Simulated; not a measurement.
**SiH₂− (doublet): correlated methods under varied settings**

What do other methods and options give for SiH₂− (doublet) at this geometry, and how long do they take?

Program: an electronic-structure code, Gaussian basis. Level of theory: the settings change from run to run. These are calculated values, not measurements.

17 further runs of the same task are left out: 6 that didn't finish, 11 set aside as unsound or not needed.

## 1. The geometry

The geometry is a PBE0/def2-TZVPD stationary point (not a proven minimum).

3 atoms, charge -1, spin multiplicity 2.

Atoms are counted from 1 here; the program's logs count them from 0.

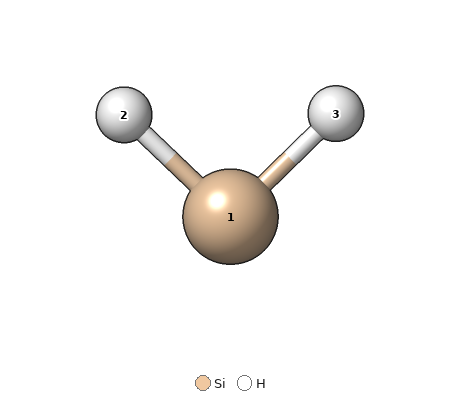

The structure; silicon light orange, hydrogen white; atoms are numbered from 1 in the order of the file.

## 2. CCSDT(Q)/B on UHF/cc-pVDZ

in.yaml

```yaml
crystal:
  periodic: [false, false, false]
  atoms:
    - {symbol: Si, position_ang: [0.000000, -0.072260, 0.000000]}
    - {symbol: H, position_ang: [0.000000, 1.006740, 1.115800]}
    - {symbol: H, position_ang: [0.000000, 1.006740, -1.115800]}
basis:
  gaussian: {orbitals: cc-pVDZ}
total_charge: -1
magnetization: {spin_polarized: true, initial_magnetization: 1}
correlation: {method: ccsdt_q_b, electrons: outside_noble_gas}
```

Started as:

```
> dft run in.yaml --threads 1 --pin off --events-out ev --progress --plain --max-ram 2393MiB
```

Standard output:

```text
Functional definition: HF
  name "HF"
  cite "Fock, Z. Phys. 61, 126 (1930) doi:10.1007/BF01340294"
  parent pbe
  exchange = exact_x
  correlation = 0
515 factors; integrals over basis functions are off by at most 1.7e-7 eV
mean field evaluation 1: about -7891.5399 eV, gradient 6.6e0 eV
mean field evaluation 2: about -7891.5412 eV, gradient 6.6e0 eV
mean field evaluation 4: about -7892.0945 eV, gradient 6.5e-1 eV
mean field evaluation 8: about -7892.1028 eV, gradient 9.4e-4 eV
mean field evaluation 16: about -7892.1028 eV, gradient 1.5e-6 eV
mean field evaluation 32: about -7889.5765 eV, gradient 7.7e-2 eV
mean field -7892.10280049 eV, -290.0294284585 hartree, gradient 1.5e-6 eV, S^2 0.767819; 1 other end points of the search recorded, 0 dependent functions left out
determinant -7892.10280049 eV, -290.0294284585 hartree, with singles and doubles -7895.43990414 eV, -290.1520647559 hartree
determinant -7889.57649158 eV, -289.9365883184 hartree, with singles and doubles -7892.98874820 eV, -290.0619864363 hartree
5 core orbitals not correlated: weight in the atoms' cores, before any rotation towards them, 1.000 or more for the frozen orbitals, at most 0.000 for the correlated occupied ones
reference -7892.10280049 eV, -290.0294284585 hartree; 4, 3 occupied and 19, 20 virtual orbitals, 515 factors
second order -2.62219410 eV of doubles, -0.00000000 eV of singles
cycle   1  -3.13406144 eV  change   -5.1e-1 eV  update   6.3e-2
cycle   2  -3.40230992 eV  change   -2.7e-1 eV  update   2.7e-2
cycle   3  -3.42220377 eV  change   -2.0e-2 eV  update   8.1e-3
cycle   4  -3.42591333 eV  change   -3.7e-3 eV  update   3.6e-3
cycle   5  -3.42437256 eV  change    1.5e-3 eV  update   1.1e-3
cycle   6  -3.42438602 eV  change   -1.3e-5 eV  update   3.9e-4
cycle   7  -3.42473360 eV  change   -3.5e-4 eV  update   1.6e-4
cycle   8  -3.42467806 eV  change    5.6e-5 eV  update   5.6e-5
cycle   9  -3.42464498 eV  change    3.3e-5 eV  update   2.1e-5
cycle  10  -3.42466035 eV  change   -1.5e-5 eV  update   6.9e-6
cycle  11  -3.42466190 eV  change   -1.5e-6 eV  update   2.3e-6
cycle  12  -3.42466239 eV  change   -4.9e-7 eV  update   9.3e-7
cycle  13  -3.42466112 eV  change    1.3e-6 eV  update   3.3e-7
cycle  14  -3.42466130 eV  change   -1.8e-7 eV  update   1.3e-7
perturbative correction -0.00249529 eV, -0.0000917003 hartree
Total energy: -7895.52995708 eV, -290.1553741402 hartree
```

Wall time 3 s (1 thread of Arm Neoverse V2, shared host).

From the report: ⟨S²⟩ of the determinant 0.768 (pure doublet: 0.75); correlation -3.4272 eV; T1 0.014; largest double amplitude 0.08.

## 3. CCSD on UHF/def2-TZVP

in.yaml, as its differences from that of step 2:

```diff
@@ -7,5 +7,5 @@
 basis:
-  gaussian: {orbitals: cc-pVDZ}
+  gaussian: {orbitals: def2-TZVP, fitting: {mean_field: def2-universal-jkfit}}
 total_charge: -1
 magnetization: {spin_polarized: true, initial_magnetization: 1}
-correlation: {method: ccsdt_q_b, electrons: outside_noble_gas}
+correlation: {method: ccsd, electrons: all}
```

Launched as before.

Standard output:

```text
Functional definition: HF
  name "HF"
  cite "Fock, Z. Phys. 61, 126 (1930) doi:10.1007/BF01340294"
  parent pbe
  exchange = exact_x
  correlation = 0
164 factors; integrals over basis functions are off by at most 7.5e-1 eV
mean field evaluation 1: about -7891.7582 eV, gradient 7.2e0 eV
mean field evaluation 2: about -7892.3518 eV, gradient 2.5e0 eV
mean field evaluation 4: about -7892.4485 eV, gradient 3.4e-1 eV
mean field evaluation 8: about -7891.7580 eV, gradient 7.2e0 eV
mean field evaluation 16: about -7890.0543 eV, gradient 6.2e-1 eV
mean field evaluation 32: about -7890.0693 eV, gradient 1.0e-3 eV
mean field -7892.45153365 eV, -290.0422441659 hartree, gradient 2.3e-6 eV, S^2 0.774251; 1 other end points of the search recorded, 0 dependent functions left out
determinant -7892.45153365 eV, -290.0422441659 hartree, with singles and doubles -7899.13361084 eV, -290.2878059731 hartree
determinant -7890.06932509 eV, -289.9546996161 hartree, with singles and doubles -7896.83831406 eV, -290.2034553726 hartree
reference -7892.45153365 eV, -290.0422441659 hartree; 9, 8 occupied and 40, 41 virtual orbitals, 164 factors
second order -5.92480448 eV of doubles, -0.00000000 eV of singles
cycle   1  -6.68203998 eV  change    3.7e-5 eV  update   2.9e-4
cycle   2  -6.68213081 eV  change   -9.1e-5 eV  update   1.8e-4
cycle   3  -6.68208183 eV  change    4.9e-5 eV  update   4.7e-5
cycle   4  -6.68206530 eV  change    1.7e-5 eV  update   1.9e-5
Total energy: -7899.13359895 eV, -290.2878055364 hartree
```

Wall time 1.5 s (1 thread of Arm Neoverse V2, shared host).

From the report: ⟨S²⟩ of the determinant 0.774 (pure doublet: 0.75); correlation -6.6821 eV; T1 0.012; largest double amplitude 0.06.

## 4. CCSDT(Q)/B on UHF/6-31G*

in.yaml, as its differences from that of step 3:

```diff
@@ -7,5 +7,6 @@
 basis:
-  gaussian: {orbitals: def2-TZVP, fitting: {mean_field: def2-universal-jkfit}}
+  gaussian: {orbitals: "6-31G*"}
 total_charge: -1
 magnetization: {spin_polarized: true, initial_magnetization: 1}
-correlation: {method: ccsd, electrons: all}
+hamiltonian: {pseudopotentials: {relativity: scalar}}
+correlation: {method: ccsdt_q_b, electrons: outside_noble_gas}
```

Launched as before.

Standard output:

```text
Functional definition: HF
  name "HF"
  cite "Fock, Z. Phys. 61, 126 (1930) doi:10.1007/BF01340294"
  parent pbe
  exchange = exact_x
  correlation = 0
383 factors; integrals over basis functions are off by at most 3.1e-8 eV
mean field evaluation 1: about -7905.8647 eV, gradient 6.5e0 eV
mean field evaluation 2: about -7905.8755 eV, gradient 6.5e0 eV
mean field evaluation 4: about -7906.4146 eV, gradient 6.5e-1 eV
mean field evaluation 8: about -7906.4220 eV, gradient 1.5e-3 eV
mean field evaluation 16: about -7906.4029 eV, gradient 2.0e-1 eV
mean field evaluation 32: about -7903.9165 eV, gradient 2.7e-4 eV
mean field -7906.42196901 eV, -290.5556481957 hartree, gradient 2.0e-6 eV, S^2 0.762892; 1 other end points of the search recorded, 0 dependent functions left out
determinant -7906.42196901 eV, -290.5556481957 hartree, with singles and doubles -7908.97715979 eV, -290.6495497249 hartree
determinant -7903.91645504 eV, -290.4635722558 hartree, with singles and doubles -7906.54364522 eV, -290.5601197141 hartree
5 core orbitals not correlated: weight in the atoms' cores, before any rotation towards them, 1.000 or more for the frozen orbitals, at most 0.000 for the correlated occupied ones
reference -7906.42196901 eV, -290.5556481957 hartree; 4, 3 occupied and 14, 15 virtual orbitals, 383 factors
second order -1.94586079 eV of doubles, -0.00000000 eV of singles
cycle   1  -2.36127177 eV  change   -4.2e-1 eV  update   6.1e-2
cycle   2  -2.60064348 eV  change   -2.4e-1 eV  update   2.6e-2
cycle   3  -2.62247490 eV  change   -2.2e-2 eV  update   7.4e-3
cycle   4  -2.62481870 eV  change   -2.3e-3 eV  update   3.0e-3
cycle   5  -2.62362855 eV  change    1.2e-3 eV  update   9.7e-4
cycle   6  -2.62373057 eV  change   -1.0e-4 eV  update   3.5e-4
cycle   7  -2.62403725 eV  change   -3.1e-4 eV  update   1.5e-4
cycle   8  -2.62397734 eV  change    6.0e-5 eV  update   5.5e-5
cycle   9  -2.62395172 eV  change    2.6e-5 eV  update   2.1e-5
cycle  10  -2.62396950 eV  change   -1.8e-5 eV  update   6.7e-6
cycle  11  -2.62396913 eV  change    3.7e-7 eV  update   2.8e-6
cycle  12  -2.62396973 eV  change   -6.0e-7 eV  update   1.2e-6
cycle  13  -2.62396872 eV  change    1.0e-6 eV  update   4.1e-7
cycle  14  -2.62396893 eV  change   -2.0e-7 eV  update   1.4e-7
perturbative correction -0.00080346 eV, -0.0000295267 hartree
Total energy: -7909.04674140 eV, -290.6521068019 hartree
Relativity: scalar
```

Wall time 2 s (1 thread of Arm Neoverse V2, shared host).

From the report: ⟨S²⟩ of the determinant 0.763 (pure doublet: 0.75); correlation -2.6248 eV; T1 0.014; largest double amplitude 0.08.

## 5. MRCISD+Q(relaxed)(3,8)/cc-pVDZ

in.yaml

```yaml
crystal:
  periodic: [false, false, false]
  atoms:
    - {symbol: Si, position_ang: [0.000000, -0.072260, 0.000000]}
    - {symbol: H, position_ang: [0.000000, 1.006740, 1.115800]}
    - {symbol: H, position_ang: [0.000000, 1.006740, -1.115800]}
basis:
  gaussian: {orbitals: cc-pVDZ}
total_charge: -1
magnetization: {spin_polarized: false, initial_magnetization: 1}
correlation: {method: fic_mrcisd_q_relaxed, electrons: outside_noble_gas, active_space: {window: {electrons: 3, orbitals: 8}, states: [{multiplicity: 2, weights: [1, 0.5]}]}}
```

Launched as before.

Standard output:

```text
Functional definition: HF
  name "HF"
  cite "Fock, Z. Phys. 61, 126 (1930) doi:10.1007/BF01340294"
  parent pbe
  exchange = exact_x
  correlation = 0
515 factors; integrals over basis functions are off by at most 1.7e-7 eV
mean field evaluation 1: about -7891.5265 eV, gradient 8.5e0 eV
mean field evaluation 2: about -7891.5278 eV, gradient 8.5e0 eV
mean field evaluation 4: about -7891.9911 eV, gradient 6.3e-1 eV
mean field evaluation 8: about -7891.9943 eV, gradient 1.3e-4 eV
mean field -7891.99432569 eV, -290.0254420833 hartree, gradient 1.5e-6 eV, S^2 0.750000; 0 other end points of the search recorded, 0 dependent functions left out
reference -7891.99432569 eV, -290.0254420833 hartree; 9, 8 occupied and 19, 20 virtual orbitals, 515 factors
state -7892.93169222 eV, -290.0598896680 hartree
state -7890.31660606 eV, -289.9637870239 hartree
contracted CI cycle   1: correlation 0.00000000 eV, 0.0000000000 hartree, residual 1.14e1 eV
contracted CI cycle   2: correlation -2.36326599 eV, -0.0868484233 hartree, residual 2.07e0 eV
contracted CI cycle   3: correlation -2.46146180 eV, -0.0904570528 hartree, residual 7.28e-1 eV
contracted CI cycle   4: correlation -2.47367500 eV, -0.0909058794 hartree, residual 3.04e-1 eV
contracted CI cycle   5: correlation -2.47623756 eV, -0.0910000519 hartree, residual 1.18e-1 eV
contracted CI cycle   6: correlation -2.47659553 eV, -0.0910132069 hartree, residual 3.89e-2 eV
contracted CI cycle   7: correlation -2.47663431 eV, -0.0910146321 hartree, residual 1.42e-2 eV
contracted CI cycle   8: correlation -2.47663916 eV, -0.0910148105 hartree, residual 4.59e-3 eV
contracted CI cycle   9: correlation -2.47663963 eV, -0.0910148279 hartree, residual 1.38e-3 eV
contracted CI cycle  10: correlation -2.47663968 eV, -0.0910148295 hartree, residual 5.25e-4 eV
state -7892.93169222 eV, -290.0598896680 hartree; corrected -7895.55359716 eV, -290.1562428973 hartree
contracted CI cycle   1: correlation 0.00000000 eV, 0.0000000000 hartree, residual 1.14e1 eV
contracted CI cycle   2: correlation -2.47269871 eV, -0.0908700016 hartree, residual 2.20e0 eV
contracted CI cycle   3: correlation -2.59778715 eV, -0.0954669170 hartree, residual 9.04e-1 eV
contracted CI cycle   4: correlation -2.61963874 eV, -0.0962699480 hartree, residual 4.07e-1 eV
contracted CI cycle   5: correlation -2.63054660 eV, -0.0966708044 hartree, residual 7.28e-1 eV
contracted CI cycle   6: correlation -2.58026909 eV, -0.0948231403 hartree, residual 1.88e0 eV
contracted CI cycle   7: correlation -2.61889037 eV, -0.0962424459 hartree, residual 2.83e-1 eV
contracted CI cycle   8: correlation -2.62074314 eV, -0.0963105338 hartree, residual 9.80e-2 eV
contracted CI cycle   9: correlation -2.62107849 eV, -0.0963228577 hartree, residual 7.67e-2 eV
contracted CI cycle  10: correlation -2.62124796 eV, -0.0963290858 hartree, residual 4.88e-2 eV
contracted CI cycle  11: correlation -2.62011914 eV, -0.0962876024 hartree, residual 4.20e-1 eV
contracted CI cycle  12: correlation -2.62112357 eV, -0.0963245147 hartree, residual 3.41e-2 eV
contracted CI cycle  13: correlation -2.62115746 eV, -0.0963257599 hartree, residual 2.17e-2 eV
contracted CI cycle  14: correlation -2.62116923 eV, -0.0963261926 hartree, residual 1.05e-2 eV
contracted CI cycle  15: correlation -2.62117412 eV, -0.0963263723 hartree, residual 7.54e-3 eV
contracted CI cycle  16: correlation -2.62121967 eV, -0.0963280461 hartree, residual 1.14e-1 eV
contracted CI cycle  17: correlation -2.62117133 eV, -0.0963262696 hartree, residual 9.55e-3 eV
contracted CI cycle  18: correlation -2.62117280 eV, -0.0963263238 hartree, residual 2.78e-3 eV
contracted CI cycle  19: correlation -2.62117301 eV, -0.0963263315 hartree, residual 1.11e-3 eV
contracted CI cycle  20: correlation -2.62117305 eV, -0.0963263328 hartree, residual 4.71e-4 eV
state -7890.31660606 eV, -289.9637870239 hartree; corrected -7893.13403445 eV, -290.0673256075 hartree
Total energy: -7894.74707626 eV, -290.1266038007 hartree
```

Wall time 3.5 s (1 thread of Arm Neoverse V2, shared host).

From the report: 120 determinants; active occupations (of the averaged states) 1.63, 1.30, 0.03, 0.02, 0.01, 0.01, 0.01, 0.00.

## 6. HF/6-31++G**

in.yaml

```yaml
crystal:
  periodic: [false, false, false]
  atoms:
    - {symbol: Si, position_ang: [0.000000, -0.072260, 0.000000]}
    - {symbol: H, position_ang: [0.000000, 1.006740, 1.115800]}
    - {symbol: H, position_ang: [0.000000, 1.006740, -1.115800]}
basis:
  gaussian: {orbitals: "6-31++G**"}
total_charge: -1
magnetization: {spin_polarized: false, initial_magnetization: 1}
hamiltonian: {xc: hf}
output: {orbitals: {seedname: orbitals}}
```

Same command.

Standard output:

```text
Functional definition: HF
  name "HF"
  cite "Fock, Z. Phys. 61, 126 (1930) doi:10.1007/BF01340294"
  parent pbe
  exchange = exact_x
  correlation = 0
307 factors; integrals over basis functions are off by at most 5.1e-4 eV
mean field evaluation 1: about -7891.1307 eV, gradient 9.6e0 eV
mean field evaluation 2: about -7891.1524 eV, gradient 9.6e0 eV
mean field evaluation 4: about -7891.8683 eV, gradient 1.0e0 eV
mean field evaluation 8: about -7891.8871 eV, gradient 2.2e-1 eV
mean field -7891.88802106 eV, -290.0215354601 hartree, gradient 3.1e-5 eV, S^2 0.750000; 0 other end points of the search recorded, 0 dependent functions left out
reference -7891.88802106 eV, -290.0215354601 hartree; 9, 8 occupied and 26, 27 virtual orbitals, 307 factors
Total energy: -7891.88802106 eV, -290.0215354601 hartree
```

Run time: 0.12 s. Hardware: 1 thread of Arm Neoverse V2, shared host.

## 7. BCCD on ROHF/aug-cc-pVDZ

in.yaml, as its differences from that of step 6:

```diff
@@ -7,6 +7,5 @@
 basis:
-  gaussian: {orbitals: "6-31++G**"}
+  gaussian: {orbitals: aug-cc-pVDZ}
 total_charge: -1
 magnetization: {spin_polarized: false, initial_magnetization: 1}
-hamiltonian: {xc: hf}
-output: {orbitals: {seedname: orbitals}}
+correlation: {method: bccd, electrons: all}
```

Same command.

Standard output:

```text
Functional definition: HF
  name "HF"
  cite "Fock, Z. Phys. 61, 126 (1930) doi:10.1007/BF01340294"
  parent pbe
  exchange = exact_x
  correlation = 0
446 factors; integrals over basis functions are off by at most 9.0e-4 eV
mean field evaluation 1: about -7891.5097 eV, gradient 9.9e0 eV
mean field evaluation 2: about -7891.5099 eV, gradient 9.9e0 eV
mean field evaluation 4: about -7892.3043 eV, gradient 1.1e0 eV
mean field evaluation 8: about -7892.3213 eV, gradient 1.5e-3 eV
mean field evaluation 16: about -7890.8656 eV, gradient 6.3e0 eV
mean field evaluation 32: about -7890.6463 eV, gradient 8.3e-3 eV
mean field evaluation 64: about -7889.4195 eV, gradient 5.4e-1 eV
mean field evaluation 96: about -7890.0968 eV, gradient 6.8e-4 eV
mean field -7892.32134572 eV, -290.0374598477 hartree, gradient 1.3e-6 eV, S^2 0.750000; 6 other end points of the search recorded, 0 dependent functions left out
determinant -7892.32134572 eV, -290.0374598477 hartree, with singles and doubles -7896.25832513 eV, -290.1821411726 hartree
determinant -7890.64625709 eV, -289.9759014757 hartree, with singles and doubles -7894.37992691 eV, -290.1131113110 hartree
determinant -7890.14263132 eV, -289.9573935701 hartree, with singles and doubles -7893.81987737 eV, -290.0925298700 hartree
determinant -7890.09682894 eV, -289.9557103639 hartree, with singles and doubles -7894.16630210 eV, -290.1052607440 hartree
determinant -7889.39740614 eV, -289.9300070501 hartree, with singles and doubles -7893.09364016 eV, -290.0658411448 hartree
reference -7892.32134572 eV, -290.0374598477 hartree; 9, 8 occupied and 36, 37 virtual orbitals, 446 factors
second order -3.17518510 eV of doubles, -0.05200353 eV of singles
cycle   1  -3.93642880 eV  change    5.5e-4 eV  update   2.4e-3
cycle   2  -3.93539183 eV  change    1.0e-3 eV  update   9.4e-4
cycle   3  -3.93499975 eV  change    3.9e-4 eV  update   4.5e-4
cycle   4  -3.93506339 eV  change   -6.4e-5 eV  update   1.5e-4
cycle   5  -3.93506609 eV  change   -2.7e-6 eV  update   5.5e-5
cycle   6  -3.93505732 eV  change    8.8e-6 eV  update   2.0e-5
Total energy: -7896.25640304 eV, -290.1820705367 hartree
```

Run time: 3.6 s. Hardware: 1 thread of Arm Neoverse V2, shared host.

From the report: correlation -3.9351 eV; largest double amplitude 0.07.

[end of part 1 of 2]
